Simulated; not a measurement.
**Debugging a many-body input for MgSiN2 (Pna2_1)**

Aim: the G0W0 gap of MgSiN2 (Pna2_1). The first input has a fault.

Main program and level: unnamed code; G0W0 on LDA, plane waves, PAW; PAW set soft_1.

## 1. Set-up

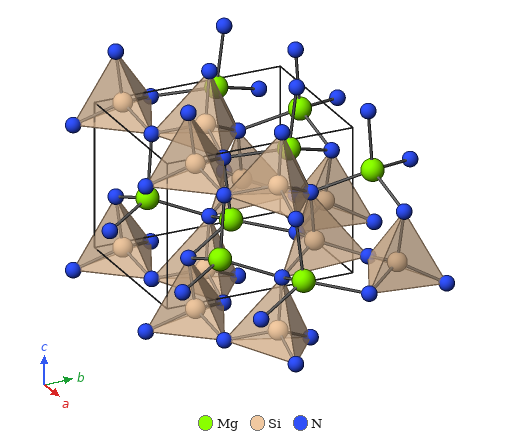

The cell as given, from a free direction (magnesium green, silicon light orange, nitrogen blue). 2×1×1 cells are drawn. Some periodic images of atoms are drawn too.

As a file:

```cif
data_structure
_symmetry_space_group_name_H-M 'Pna2_1'
_symmetry_Int_Tables_number 33
_cell_length_a 5.2708
_cell_length_b 6.4692
_cell_length_c 4.9840
_cell_angle_alpha 90.000
_cell_angle_beta 90.000
_cell_angle_gamma 90.000
_cell_volume 169.94
loop_
_atom_site_label
_atom_site_type_symbol
_atom_site_symmetry_multiplicity
_atom_site_Wyckoff_symbol
_atom_site_fract_x
_atom_site_fract_y
_atom_site_fract_z
_atom_site_occupancy
Mg1 Mg 4 a 0.08448 0.62255 0.98660 1
Si1 Si 4 a 0.06930 0.12490 0.00000 1
N1 N 4 a 0.04855 0.09562 0.34720 1
N2 N 4 a 0.10859 0.65527 0.41020 1
```

The cell and positions come from the Crystallography Open Database and are kept as given unless a step says otherwise.

## 2. First try

input.yaml reads:

```yaml
crystal:
  lattice:
    - [5.27078, 0.0, 0.0]
    - [0.0, 6.46916, 0.0]
    - [0.0, 0.0, 4.98401]
  atoms:
    - { symbol: Mg, position: [0.08448, 0.62255, 0.9866] }
    - { symbol: Mg, position: [0.91552, 0.37745, 0.4866] }
    - { symbol: Mg, position: [0.41552, 0.12255, 0.4866] }
    - { symbol: Mg, position: [0.58448, 0.87745, 0.9866] }
    - { symbol: Si, position: [0.0693, 0.1249, 0.0] }
    - { symbol: Si, position: [0.9307, 0.8751, 0.5] }
    - { symbol: Si, position: [0.4307, 0.6249, 0.5] }
    - { symbol: Si, position: [0.5693, 0.3751, 0.0] }
    - { symbol: "N", position: [0.04855, 0.09562, 0.3472] }
    - { symbol: "N", position: [0.95145, 0.90438, 0.8472] }
    - { symbol: "N", position: [0.45145, 0.59562, 0.8472] }
    - { symbol: "N", position: [0.54855, 0.40438, 0.3472] }
    - { symbol: "N", position: [0.10859, 0.65527, 0.4102] }
    - { symbol: "N", position: [0.89141, 0.34473, 0.9102] }
    - { symbol: "N", position: [0.39141, 0.15527, 0.9102] }
    - { symbol: "N", position: [0.60859, 0.84473, 0.4102] }
kpoints:
  mp_grid: { grid: [2, 2, 2] }
hamiltonian:
  xc: lda
  pseudopotentials: { kind: paw, paw: { folder: soft_1 }, xc_functional: pbe }
scf:
  occupations: { method: fixed }
gw:
  n_empty_bands: 179
  ecut_chi: 2
  qp_bands: [v4, c4]
  qp_kpoints: band_edges
  screening: { model: contour_deformation }
```

On the command line:

```bash
$ dft run input.yaml --threads 3 --pin off --max-ram 92160MiB --backend cuda --events-out ev --progress --plain --runs-dir out --devices 1 --max-vram 13GiB
```

Numbers of over 12 decimals in the logs are rounded to 6 here.

What it wrote:

```text
GPUs: using 1 of 1 available (devices: 1).
Engine: dft, x86_64-unknown-linux-gnu
Pseudopotentials: kind: paw
Pseudopotential: Mg, paw, valence charge 10, recommended cutoff 420 eV (normal), soft_1/Mg.paw
Pseudopotential: Si, paw, valence charge 4, recommended cutoff 420 eV (normal), soft_1/Si.paw
Pseudopotential: N, paw, valence charge 5, recommended cutoff 420 eV (normal), soft_1/N.paw
Functional definition: SPW92
  exchange = slater_x
  correlation = pw_c
device memory: the entry about to start is reckoned to put 3.0 GiB on a device that reports 47.3 GiB free (of which the cap on the GPU budget leaves the run 13.0 GiB)
GPU FFT provider: cuFFT
GPU libraries: cuBLAS 13.8.2, cuFFT 12.4.0, cuSOLVER 12.3.4
Crystal: 16 atoms, lattice volume = 169.942 Å³
Basis set: ecut = 420 eV, 3341 PW (Γ)
Bands: 64, of which v1, the nominal top of the filled ones, is band 48 counted from 1 (47 counted from 0)
Symmetry: 4 space group operations
Space group: Pna21 (ITA 33), of the structure as read, at distance tolerance 5.5e-5 Å
k-points: 8
Non-local potential: Mg, projectors of the file, l = 0: 3, l = 1: 2, l = 2: 1
Non-local potential: Si, projectors of the file, l = 0: 2, l = 1: 2, l = 2: 1
Non-local potential: N, projectors of the file, l = 0: 2, l = 1: 2, l = 2: 1
PAW form: soft (Blöchl's): semilocal exchange-correlation on the pseudo side does not see the compensation charge
PAW frozen core: Mg, regenerated for the run's functional, and the local potential with it (the file was generated under x = pbe(κ = 0.804, μ = 0.219515), c = pbe(β = 0.066725))
PAW frozen core: Si, regenerated for the run's functional, and the local potential with it (the file was generated under x = pbe(κ = 0.804, μ = 0.219515), c = pbe(β = 0.066725))
PAW frozen core: N, regenerated for the run's functional, and the local potential with it (the file was generated under x = pbe(κ = 0.804, μ = 0.219515), c = pbe(β = 0.066725))
PAW one-centre angular grid: Mg, 110 points (default); XC on 64 Gauss nodes
PAW one-centre angular grid: Si, 110 points (default); XC on 64 Gauss nodes
PAW one-centre angular grid: N, 110 points (default); XC on 64 Gauss nodes
Initial density: superposition of atomic densities (chi_scale 0.1, normalization cell, long waves kept (reshape's long-wave potential 0.02 eV rms))
Initial wavefunctions: pseudopotential atomic-orbital guess
GPU buffer pool allocated for 58320 grid points (all kernels)
GPU transforms: local potential and band sums: pruned to the plane-wave sphere, on 36×45×36
Functional: x = slater, c = lda
SCF iter   1: F=—  HF=-13061.442352 eV  |F-HF|=—  |Δ(HF+E_count)|=         —  Δρ=1.16e-1  dr2=2.56e1  ethr=3.10e-3  ⟨swp⟩=5.0  Hψ=1893  notcnv=0  defer=103
preconditioner: auto → Resta (q_TF=auto, 2.481 Å⁻¹)  ε∞=3.6  [insulator: Δε(μ)=5.051 eV  Ē_g=14.161 eV  n_scr=38 (ndim 8)  ℏωp=22.8 eV  f_vac=0.000  ε∞_Penn≈3.6]
SCF iter   2: F=—  HF=-13054.007392 eV  |F-HF|=—  |Δ(HF+E_count)|=    7.43e0  Δρ=4.37e-2  dr2=2.16e0  ethr=3.10e-3  ⟨swp⟩=3.6  Hψ=1133  notcnv=0  defer=106
SCF iter   3: F=—  HF=-13053.490975 eV  |F-HF|=—  |Δ(HF+E_count)|=   5.16e-1  Δρ=2.02e-2  dr2=5.21e-1  ethr=2.25e-3  ⟨swp⟩=2.0  Hψ=476  notcnv=0  defer=108
SCF iter   4: F=—  HF=-13053.365554 eV  |F-HF|=—  |Δ(HF+E_count)|=   1.25e-1  Δρ=1.98e-3  dr2=6.44e-3  ethr=5.42e-4  ⟨swp⟩=2.6  Hψ=630  notcnv=0  defer=110
SCF iter   5: F=—  HF=-13053.366109 eV  |F-HF|=—  |Δ(HF+E_count)|=   5.55e-4  Δρ=8.00e-4  dr2=8.40e-4  ethr=6.71e-6  ⟨swp⟩=2.6  Hψ=826  notcnv=0  defer=110
SCF iter   6: F=—  HF=-13053.366255 eV  |F-HF|=—  |Δ(HF+E_count)|=   1.47e-4  Δρ=4.88e-4  dr2=3.98e-4  ethr=8.75e-7  ⟨swp⟩=2.0  Hψ=707  notcnv=0  defer=110
SCF iter   7: F=—  HF=-13053.366162 eV  |F-HF|=—  |Δ(HF+E_count)|=   9.33e-5  Δρ=6.52e-5  dr2=4.51e-6  ethr=4.14e-7  ⟨swp⟩=2.0  Hψ=665  notcnv=0  defer=95
SCF iter   8: F=—  HF=-13053.366163 eV  |F-HF|=—  |Δ(HF+E_count)|=   8.08e-7  Δρ=1.32e-5  dr2=1.98e-7  ethr=4.69e-9  ⟨swp⟩=2.0  Hψ=764  notcnv=0  defer=76
SCF iter   9: F=-13053.366163 eV  HF=-13053.366163 eV  |F-HF|=1.06e-9  |Δ(HF+E_count)|=   2.30e-8  Δρ=2.50e-6  dr2=1.08e-8  ethr=1.04e-10  ⟨swp⟩=14.0  Hψ=2236  notcnv=0
SCF 1 converged in 9 iterations: F = -13053.366163 eV  dr2 = 1.08e-8
[...]
device memory: the entry about to start is reckoned to put 3.8 GiB on a device that reports 42.3 GiB free (of which the cap on the GPU budget leaves the run 13.0 GiB)
NSCF: frozen V_eff on 8 k-points
[...]
device memory: the entry about to start is reckoned to put 4.2 GiB on a device that reports 42.4 GiB free (of which the cap on the GPU budget leaves the run 13.0 GiB)
NSCF: frozen V_eff on 8 k-points
G₀W₀ screening: q 1/8
[... further progress lines ...]
SCF converged after 9 iterations
Free energy (F): -13053.366163 eV
Harris-Foulkes:  -13053.366163 eV  (|F-HF|=1.06e-9)
Internal energy: -13053.366163 eV  (E = F + TS)
E sigma→0 (E₀):  -13053.366163 eV
Fermi energy:    7.634202 eV
--- Per-component energies (eV) ---
  E_band       = -1169.437122
  E_kinetic    = 1518.119630
  E_local      = -8067.978461  (includes V_loc(G=0)·N_el)
  E_nonlocal   = 1158.319839
  E_hartree    = 2760.887162
  E_xc         = -815.094038
  E_vxc        = -948.697659  (∫ρ·V_xc dr)
  E_paw        = -4009.440770  (= ΣΔE_a)
  E_vpaw       = -350.983177  (= ΣTr[D̂ρ^β])
  E_aug_tail   = 0.006650  (compensation charges beyond the density's cutoff)
  E_ewald      = -5599.765767
  E_core_change = 1.579593  (= ΣΔE_core)
  E_smearing   = -0.000000  (= −TS)
  E_closure    = -0.000000  (closes the sum)
  Σ components = -13053.366163   (vs F -13053.366163, Δ=0.00e0)
--- Band table (eV; the first three rows and the last of 8) ---
  k-point 0: bands = [... 44 lower, 6.9986, 7.0484, 7.1421, 7.1945, 11.7612, 12.9352, 13.0922, 13.4929, ... 12 higher]
  k-point 1: bands = [... 44 lower, 6.9539, 6.9539, 7.1948, 7.1948, 12.8543, 12.8543, 13.4780, 13.4780, ... 12 higher]
  k-point 2: bands = [... 44 lower, 6.8235, 6.8235, 6.8688, 6.8688, 12.6580, 12.6580, 13.3876, 13.3876, ... 12 higher]
  k-point 7: bands = [... 44 lower, 7.2007, 7.2007, 7.2472, 7.2472, 12.9409, 12.9409, 13.7566, 13.7566, ... 12 higher]
--- G₀W₀: contour deformation, 6 samples at zero and on the imaginary axis and 1 off it, 8 q-points, 179 empty bands' worth ---
  eigenvalues of the whole cell's RPA ε∞ on this k-mesh (on a slab, of 1 + 4πα/V) = 4.6492, 4.6922, 4.7327; static W/v taken at q = 0 is 0.212938
  bands read: the sum over 227 bands ends inside a degenerate multiplet in 7 slots, whose members it reads at an even weight; the widest, k=5: bands 225 to 228 (counted from 1) at 3/4 each
  gw.qp_kpoints: band_edges: 8 of 8 stored k-points solved, in 1 pass; an edge of the gap read off the rows below is read off those points alone
    ik  band        ε_KS         Σx   Σc(E_QP)       V_xc       Z   E_QP_lin       E_QP  E_QP is
     0    45      6.9986   -21.7438     2.3064   -17.8346  0.9001     5.3778     5.3957  root
     0    46      7.0484   -21.5037     2.3261   -17.4888  0.8997     5.3394     5.3597  root
     0    47      7.1421   -21.8395     2.3106   -17.9225  0.8999     5.5176     5.5357  root
     0    48      7.1945   -21.1861     2.3130   -17.2497  0.8996     5.5525     5.5711  root
     0    49     11.7612    -9.3653    -2.3486   -14.3719  0.9033    14.4712    14.4191  root
     0    50     12.9352    -6.5653    -2.4639   -11.7577  0.9012    15.7229    15.6637  root
     0    51     13.0922    -5.9470    -2.4912   -11.2659  0.9016    15.9844    15.9199  root
     0    52     13.4929    -5.7780    -2.5034   -11.1524  0.9013    16.4317    16.3638  root
     1    45      6.9539   -21.4921     2.3167   -17.5034  0.8997     5.2621     5.2819  root
     1    46      6.9539   -21.4921     2.3167   -17.5034  0.8997     5.2621     5.2819  root
     1    47      7.1948   -20.8368     2.3153   -16.9410  0.8989     5.5964     5.6142  root
     1    48      7.1948   -20.8368     2.3153   -16.9410  0.8989     5.5964     5.6142  root
     1    49     12.8543    -6.8262    -2.4503   -11.9803  0.9018    15.6148    15.5579  root
     1    50     12.8543    -6.8262    -2.4503   -11.9803  0.9018    15.6148    15.5579  root
[...]
7    48      7.2472   -21.0591     2.3066   -17.1476  0.8994     5.6241     5.6424  root
     7    49     12.9409    -6.6339    -2.4744   -11.9014  0.9016    15.7963    15.7340  root
     7    50     12.9409    -6.6339    -2.4744   -11.9014  0.9016    15.7963    15.7340  root
     7    51     13.7566    -6.9875    -2.5365   -12.3595  0.9001    16.6595    16.5920  root
     7    52     13.7566    -6.9875    -2.5365   -12.3595  0.9001    16.6595    16.5920  root
```

Run time: 12 s. Hardware: 1 × NVIDIA H100 80GB HBM3 (shared by 6 runs) with 3 threads of AMD EPYC 7R13 (Zen 3), shared host; peak memory 1.2 GiB.

**What went wrong?**

The run ended normally, though the input holds a fault or crude settings.

The fault: screening cutoff of a few eV. Such a cutoff keeps only a few plane waves in the dielectric matrix, so local fields and the Coulomb hole are lost.

It printed a gap of 8.35 eV, which is an artefact of the settings.

## 3. A better input

Now the one-shot GW correction: screening in the RPA, then the self-energy of the levels asked for. This step takes PAW set soft_1 files.

input.yaml, as its differences from that of step 2:

```diff
@@ -30,4 +30,4 @@
 gw:
-  n_empty_bands: 179
-  ecut_chi: 2
+  n_empty_bands: 433
+  ecut_chi: 108
   qp_bands: [v4, c4]
```

What it wrote:

```text
GPUs: using 1 of 1 available (devices: 1).
[...]
GPU FFT provider: cuFFT
GPU libraries: cuBLAS 13.8.2, cuFFT 12.4.0, cuSOLVER 12.3.4
Crystal: 16 atoms, lattice volume = 169.942 Å³
Basis set: ecut = 420 eV, 3341 PW (Γ)
Bands: 64, of which v1, the nominal top of the filled ones, is band 48 counted from 1 (47 counted from 0)
Symmetry: 4 space group operations
[...]
k-points: 8
[...]
GPU buffer pool allocated for 58320 grid points (all kernels)
[...]
SCF iter   1: F=—  HF=-13061.442352 eV  |F-HF|=—  |Δ(HF+E_count)|=         —  Δρ=1.16e-1  dr2=2.56e1  ethr=3.10e-3  ⟨swp⟩=5.0  Hψ=1893  notcnv=0  defer=103
[...]
SCF iter   9: F=-13053.366163 eV  HF=-13053.366163 eV  |F-HF|=1.06e-9  |Δ(HF+E_count)|=   2.30e-8  Δρ=2.50e-6  dr2=1.08e-8  ethr=1.04e-10  ⟨swp⟩=14.0  Hψ=2236  notcnv=0
SCF 1 converged in 9 iterations: F = -13053.366163 eV  dr2 = 1.08e-8
[...]
0    45      6.9986   -21.7438     3.3061   -17.8346  0.7801     6.3918     6.3954  root
     0    46      7.0484   -21.5037     3.3624   -17.4888  0.7778     6.3915     6.3959  root
     0    47      7.1421   -21.8395     3.3250   -17.9225  0.7801     6.5467     6.5501  root
     0    48      7.1945   -21.1861     3.2861   -17.2497  0.7786     6.5398     6.5442  root
     0    49     11.7612    -9.3653    -4.0536   -14.3719  0.8143    12.7213    12.7142  root
     0    50     12.9352    -6.5653    -4.2220   -11.7577  0.8199    13.9137    13.9057  root
     0    51     13.0922    -5.9470    -4.3584   -11.2659  0.8227    14.0607    14.0527  root
     0    52     13.4929    -5.7780    -4.4086   -11.1524  0.8221    14.4670    14.4586  root
[...]
7    49     12.9409    -6.6339    -4.2839   -11.9014  0.8218    13.9328    13.9245  root
     7    50     12.9409    -6.6339    -4.2839   -11.9014  0.8218    13.9328    13.9245  root
     7    51     13.7566    -6.9875    -4.3555   -12.3595  0.8147    14.7828    14.7731  root
     7    52     13.7566    -6.9875    -4.3555   -12.3595  0.8147    14.7828    14.7731  root
[key lines of the parts left out:]
SCF converged after 9 iterations
Free energy (F): -13053.366163 eV
Fermi energy:    7.634202 eV
```

Elapsed: 20 s, on 1 × NVIDIA H100 80GB HBM3 (shared by 6 runs) with 3 threads; peak memory 1.5 GiB; 22 s of CPU time.

Numbers from this step:

* bands summed: 481
* RPA ε∞ on this mesh (eigenvalues): 4.240, 4.310, 4.335
* plane waves in the screening matrix: 439
* q-points in the mesh: 8
* G0W0 gap on the mesh: 5.672 eV
* k of the valence top: 0, -0.5, -0.5
* k of the conduction bottom: 0, 0, 0
* starting gap on the mesh: 4.127 eV
* Z at the valence top: 0.7785
* Z at the conduction bottom: 0.8143
* least direct G0W0 gap on the computed points: 6.164 eV

The gap on the mesh goes from 4.13 eV to 5.67 eV, a correction of +1.55 eV. Between the two edge states, bare exchange in place of the xc potential would open the gap by 8.85 eV, and correlation takes back 7.31 eV.

## 4. What came out

| Item | Value |
| --- | --- |
| first try | converged after 12 s |
| better run | G0W0 gap on the mesh 5.67 eV (2×2×2 mesh, 433 empty bands, screening to 108 eV, PAW set soft_1 files) |

In words: The second run differs in: empty bands and screening cutoff (eV). Bands and cutoff are finite, so the gap is not at the basis limit. The miss can reach some tenths of an eV and take either sign; the mesh is an error of its own. The 2×2×2 mesh is coarse for this cell (its supercell is 10 Å along the shortest edge). The RPA ε∞ on it, from the LDA start, is 4.24, 4.31 and 4.34; such meshes misread the long-range screening, most where the gap is narrow.

[Paths, hosts, dates, memory and timing lines, banners, echoed tables and standing remarks are left out of the program output.]

[Logs are printed without paths, hosts, clocks, repeated set-up lines and the standing remarks that a program may print on its own settings, such as how far it seeks lower states.]

[Runs of the session that timed out or met a known fault of the program may be left out.]

[Cells called generated may have been cut or substituted from an entry of the Crystallography Open Database or the Materials Project.]

[Hosts, paths, dates, database ids (printed as entryN), source tags and the programs' standing remarks are cut or masked in the printed files.]
